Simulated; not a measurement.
# ε₂ of Si by r²SCAN, PBE and LDA

Si, cubic, space group Fd3̄m (No. 227), with a = 5.427 Å. The same cell was run with r²SCAN, PBE and LDA on 12 × 12 × 12 k-points with the bands interpolated in between, from independent transitions between the bands. The plot shows ε₂.

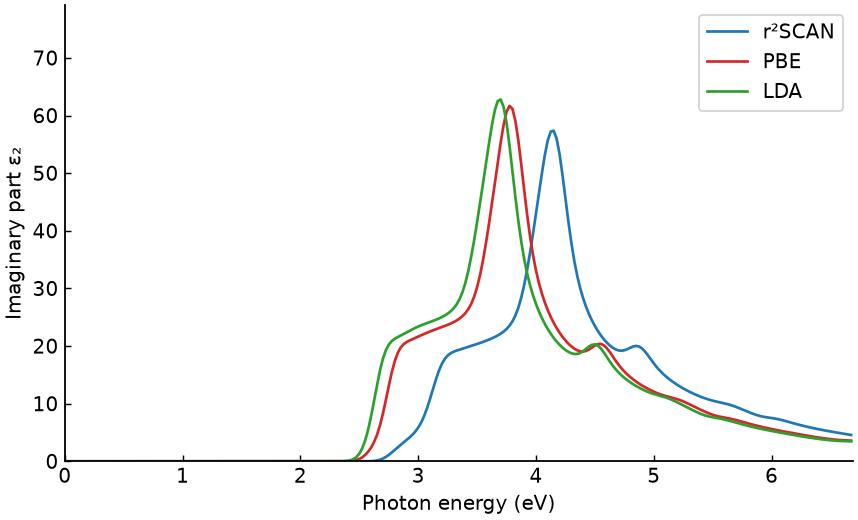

| functional | smallest vertical gap (eV) | ε∞ | one peak of ε₂ (eV) |
| --- | --- | --- | --- |
| r²SCAN | 2.74 | 11.91 | 4.1 |
| PBE | 2.56 | 13.49 | 3.8 |
| LDA | 2.52 | 14.11 | 3.7 |

r²SCAN opens the widest vertical gap, 2.74 eV, 0.22 eV more than LDA, and has the lowest ε∞. Moved up by 0.45 eV, the curve of LDA stays within 9 % of the tallest peak from that of r²SCAN. The attraction between electron and hole is left out; it would move strength to lower energies. Local fields are left out. With r²SCAN the smallest gap of all, 0.75 eV, is indirect; the weak absorption that sets in there needs phonons and is missing here. All of these functionals as a rule give too small a gap.

The crystal structure behind this run, an ordinary form of Si, was measured under non-ambient conditions.

Unless a measurement is named, the values are calculated.

What the underlying runs cost (SCF, optical response and bands, Si, 2 atoms, k-mesh 7×7×7, dense mesh 12×12×12), all on 4 threads of Intel Xeon at 2.50GHz (Skylake/Cascade Lake), shared host:

| level | cutoff | wall time |
| --- | --- | --- |
| LDA | 420 eV | 7.2 s |
| r2SCAN | 500 eV | 13 s |
| PBE | 420 eV | 7.9 s |
